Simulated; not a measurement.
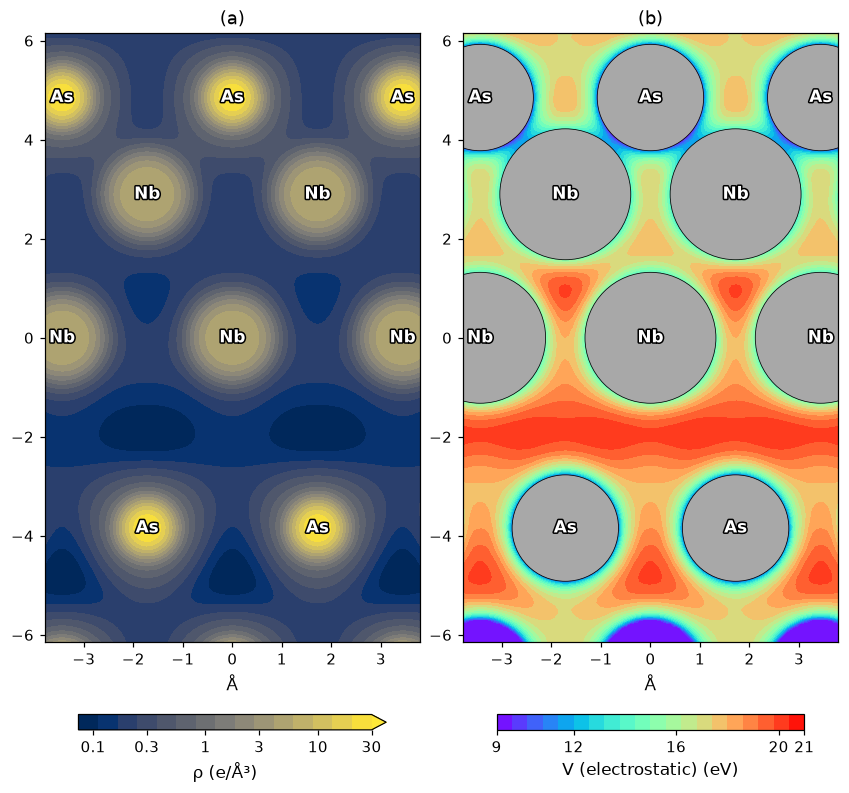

Figure 1: NbAs. (a) valence charge density (pseudo); (b) electrostatic potential (local pseudopotential plus Hartree) felt by an electron on the (100) plane of the conventional cell. Grey discs cover the atomic cores in the potential map.

Space group I4₁md.

Computed with an electronic-structure code, DFT PBEsol, scalar-relativistic, plane waves, PAW.

```xyz
8
Lattice="3.4393 0.0000 0.0000 0.0000 3.4393 0.0000 0.0000 0.0000 11.5931" Properties=species:S:1:pos:R:3 pbc="T T T"
Nb    0.0000    0.0000    5.7819
Nb    1.7197    1.7197   11.5785
Nb    1.7197    0.0000    2.8837
Nb    0.0000    1.7197    8.6802
As    1.7197    1.7197    4.8373
As    0.0000    0.0000   10.6339
As    0.0000    1.7197    1.9391
As    1.7197    0.0000    7.7356
```

### Describe what can be read from this map.

- The plane passes through Nb and As nuclei.
- Nb–As (2.60 Å): ρ is about 0.41 e/Å³ halfway.
- Between the atoms the lowest density in this plane is 0.07 e/Å³.
- Outside the cores the potential energy rises away from the atoms and is highest about 2.1 Å from the nearest atoms; its zero is arbitrary.

### Does the calculation make it a metal, or give it a gap?

It is metallic or semimetallic at this level of theory: no gap opens.

The PBEsol single point behind this (4 atoms in its input) took 2.2 min of wall time on 2 threads of AMD EPYC 7R43 (Zen 3), with a peak memory of 1.3 GiB. Launch command: `dft run input.yaml --threads 2 --pin off --max-ram 5120MiB --backend cpu --events-out ev --progress --plain --runs-dir out`. The host was shared with other jobs. The program was a development build.
